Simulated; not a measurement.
# Formation energy of H_i in BaH₂

An H interstitial, placed in a void with 5 neighbours (H_i) in BaH₂ (Pnma), in a supercell of 96 atoms. The energies are PBEsol results of an electronic-structure code. Zero on the horizontal axis is the valence edge.

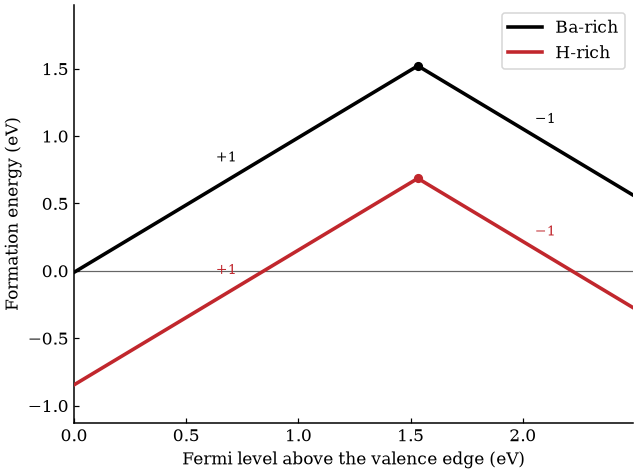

From the valence edge to the conduction edge the lowest charge state goes +1 → −1. The transition level is ε(+1/−1) = 1.53 eV above the valence edge. 0 is never the lowest state: the defect goes from +1 straight to −1, which is called negative-U behaviour. Going from Ba-rich to H-rich conditions lowers all formation energies by 0.84 eV and leaves the transition levels where they are. Under Ba-rich and H-rich conditions the energy falls below zero for some positions of the Fermi level, where the crystal would take up the defect by itself. Each limit is set by that element alone; where another compound of these elements is stable, the true range is narrower. Charge states from +1 to −1 were run. Only this site was run; in some charge states another one may be lower. The corrections for finite cell size reach 0.16 eV. PBEsol gives a gap of 2.49 eV, probably less than the measured one, and it can misplace deep levels by several tenths of an eV.

Unless a measurement is named, the values are calculated.

Wall times in the study that this comes from, which may hold more runs than are used here, all on 4 threads of Intel Xeon 6975P-C (Granite Rapids), shared host:

| run | level | formula | atoms | charge | k-mesh | cutoff | runs | wall time |
| --- | --- | --- | --- | --- | --- | --- | --- | --- |
| relaxation of atoms | PBEsol | Ba32H65 | 97 | -1 | 1×1×1 | 420 eV | 1 | 71 s |
| relaxation of atoms | PBEsol, spin-polarised | Ba32H65 | 97 | 0 | 1×1×1 | 420 eV | 1 | 5.3 min |
| relaxation of atoms | PBEsol | Ba32H65 | 97 | +1 | 1×1×1 | 420 eV | 1 | 5.3 min |
| relaxation of atoms | PBEsol | BaH2 | 24 | 0 | 2×1×2 | 420 eV | 1 | 6.6 s |
| SCF and bands | PBEsol | BaH2 | 12 | 0 | 4×7×4 | 420 eV | 2 | 39 to 41 s each |
| SCF, from a saved state | PBEsol | Ba32H65 | 97 | -1 | 2×2×2 | 420 eV | 1 | 1.8 min |
| SCF, from a saved state | PBEsol, spin-polarised | Ba32H65 | 97 | 0 | 2×2×2 | 420 eV | 2 | 5.1 to 5.2 min each |
| SCF and fields at the nuclei, from a saved state | PBEsol, spin-polarised | Ba32H65 | 97 | 0 | 2×2×2 | 420 eV | 1 | 5.8 min |
| SCF, from a saved state | PBEsol | Ba32H65 | 97 | +1 | 2×2×2 | 420 eV | 1 | 1.8 min |
| SCF | PBEsol | BaH2 | 24 | 0 | 4×2×4 | 420 eV | 1 | 12 s |
| place-levels (post-processing) | PBEsol | Ba32H65 | 97 | 0 | – | – | 1 | 0.35 s |

Each time is that of one step. Some steps read the files of earlier runs, which need not all be listed here.
